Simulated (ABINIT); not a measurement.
# NbC: crystal structure

Niobocarbide (NbC) (space group Fm3̄m, No. 225); a = 4.425 Å. The picture shows the structure after relaxing cell and atoms with LDA in ABINIT.

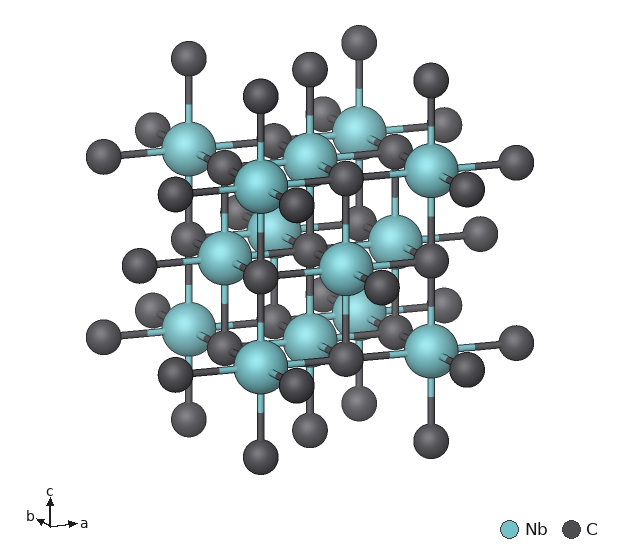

Atoms beyond the cell are drawn where they complete the neighbours of those inside.

Around each Nb lie six C, at the corners of a regular octahedron, 2.21 Å away. The NbC₆ octahedra share edges and corners with one another. Each C is bound to six Nb. The bonds link all atoms into one three-dimensional net.

The conventional cell holds 4 formula units in 86.7 Å³, which makes a density of 8.04 g/cm³.

Cost of the run (ABINIT, relax cell and atoms, LDA, NbC, 2 atoms, k-mesh 14×14×14, cutoff 544.2 eV): 31 s of wall time on 8 MPI ranks of Intel Xeon at 2.70GHz, shared host.
